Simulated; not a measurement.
TbO2

Input

```
crystal:
  lattice:
    - [0.0, 2.627285272, 2.627285272]
    - [2.627285272, 0.0, 2.627285272]
    - [2.627285272, 2.627285272, 0.0]
  atoms:
    - { symbol: Tb, position: [0.0, 0.0, 0.0], spin: 6.0 }
    - { symbol: O, position: [0.75, 0.75, 0.75] }
    - { symbol: O, position: [0.25, 0.25, 0.25] }
hamiltonian:
  xc: r2scan
  pseudopotentials: { kind: paw }
magnetization:
  spin_polarized: true
kpoints:
  mp_grid: { grid: [9, 9, 9] }
scf:
  occupations: { method: fermi_dirac, width: 0.05 }
output:
  forces: true
  stress: true
  eigenvalues: true
  write_density: true
  write_potential: true
  elf: true
  volumetric_format: npy
```

Command:

```sh
dft run input.yaml --threads 2 --pin off --max-ram 5632MiB --backend cpu --events-out ev --progress --plain --runs-dir out
```

Below, planes, directions and counts refer to the conventional cell (a = 5.25 Å, b = 5.25 Å, c = 5.25 Å, α = 90.00°, β = 90.00°, γ = 90.00°).

Space group Fm-3m; the SCF solution may not be the lowest one; no Hubbard U on the f states and no spin–orbit coupling; spin-polarised.

Theory: Kohn-Sham DFT of a periodic cell, r2SCAN, built-in PAW.

Core electrons are frozen (PAW), and the valence fields are smoothed inside the atomic spheres.

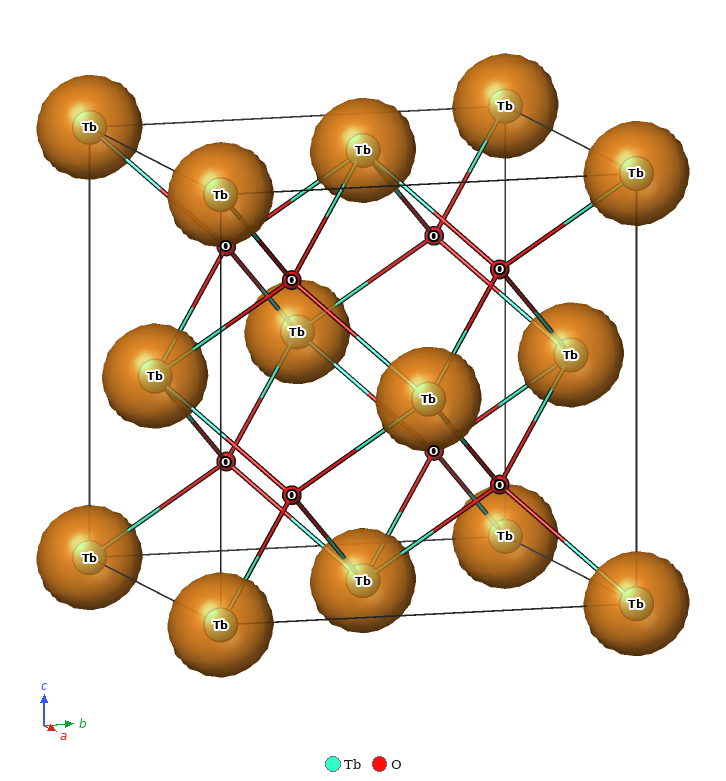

Figure 1. Isosurfaces of the spin density (up minus down) at +1.5 (orange) and −1.5 e/Å³ (purple), seen slightly off an axis. Sticks mark near contacts.

Which atoms carry the moments, and with what signs?

Answer. The spin density sits on Tb: +6.4 μB (×4) in one cell of 12 atoms, with smaller moments on O (up to +0.27 μB): parallel moments, as they must be, since the calculation's own cell holds one magnetic site. The cell of the calculation (3 atoms) carries 7.0 μB of net spin moment. Only one sign reaches the isovalue.

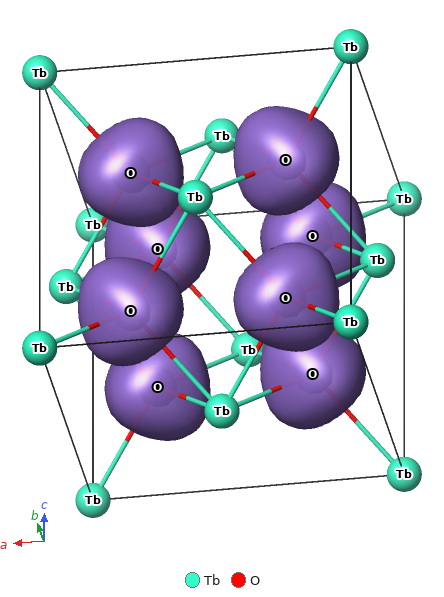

Figure 2. Isosurface of the electron localisation function at 0.65 (purple), seen at an oblique angle. Core shells and regions of very low density are left out. Sticks mark near contacts.

Where are the electrons localised?

Answer. The ELF exceeds this value in eight regions wrapped around O (the valence shell of each), counted in one cell of 12 atoms. Any copies at cell faces, edges or corners count once. Along the contacts the grid gives the following. Tb–O (2.28 Å): the ELF peaks at about 0.85 in the valence shell of O, 0.6 Å from its nucleus, and drops to about 0.15 between the two atoms; no localised pair shows between them.

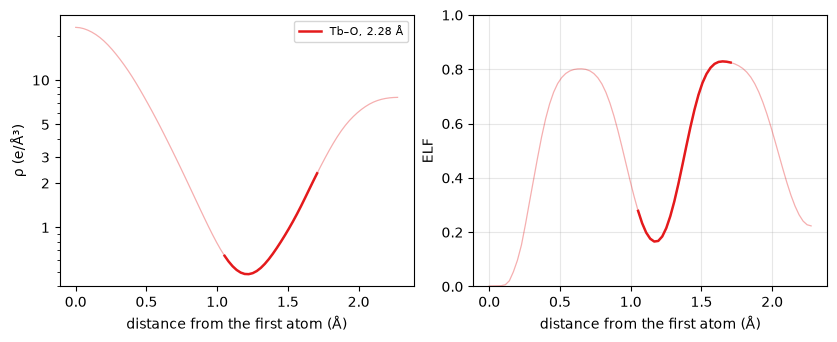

Figure 3. Valence charge density (pseudo) and ELF along straight lines between neighbouring atoms. Thin, pale parts lie inside the atomic spheres.

What can be read from the curves?

Answer. Tb–O (2.28 Å): ρ is about 0.51 e/Å³ halfway; the ELF peaks at about 0.85 in the valence shell of O, 0.6 Å from its nucleus, and drops to about 0.15 between the two atoms: no localised pair shows between them.

Time and hardware: the r2SCAN single point behind this (3 atoms in its input) took 8.8 s (wall time) on 2 threads of Arm Neoverse V2, with a peak memory of 0.49 GiB. The host was shared, so the time is rough. The program was a development build.
